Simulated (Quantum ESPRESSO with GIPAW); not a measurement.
# K₃YF₆: ¹⁹F shift tensor and powder pattern

K₃YF₆ in the cubic space group Fm3̄m. Shieldings were computed by the GIPAW method with PBEsol in Quantum ESPRESSO, after the atoms had been relaxed in the given cell. Shifts (zero: CFCl₃) follow from the shieldings by a line fitted to 11 measured values of other solids, which scatter about it by 7.9 ppm. The plot shows what the F site would give in a powder that doesn't spin, from the shielding tensor alone; couplings to other nuclei are left out, and 2.9 ppm of broadening is added. The tensor is scaled by the slope of the line, as the shift is.

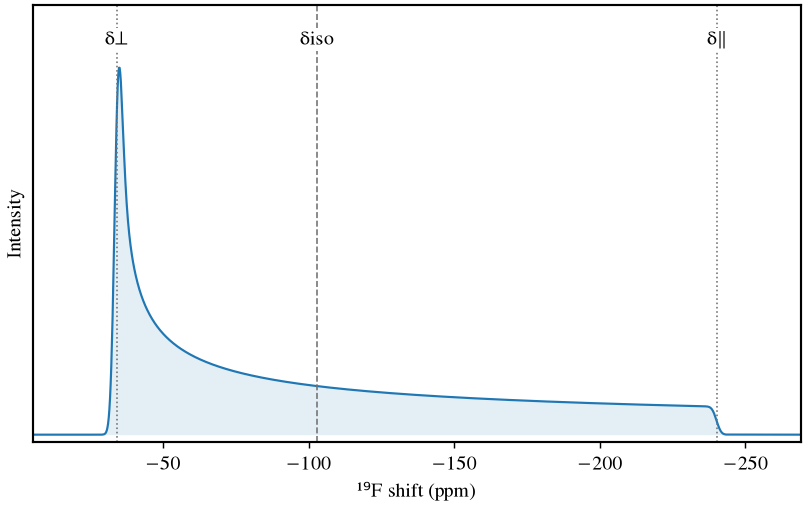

Each F atom has one Y and five K at 2.16 to 3.34 Å. Two of the three principal shifts coincide, so the pattern has one high edge at δ⊥ = −34.1 ppm, where the field lies across the unique axis, and runs out at δ∥ = −240.1 ppm, where it lies along it. Far more crystallites have the axis across the field than along it, which is why the edge at δ⊥ is the high one. The span is 206.0 ppm. Fast spinning at the magic angle would gather all this into one line at the mean, −102.7 ppm. NMR of K₃YF₆ has been measured on another structure (P2₁/c).

Wall times in the study that this comes from, which may hold more runs than are used here (PBEsol, K3YF6, 10 atoms, k-mesh 3×3×3, cutoff 55 Ry), all on 4 MPI ranks of Intel Xeon 6975P-C (Granite Rapids), shared host:

| program | run | wall time |
| --- | --- | --- |
| Quantum ESPRESSO's pw.x | SCF | 21 s |
| Quantum ESPRESSO's gipaw.x | NMR shieldings | 2.2 min |

Each time is that of one step. Some steps read the files of earlier runs, which need not all be listed here.

[This study's Quantum ESPRESSO runs used a patched development version (8.0dev).]
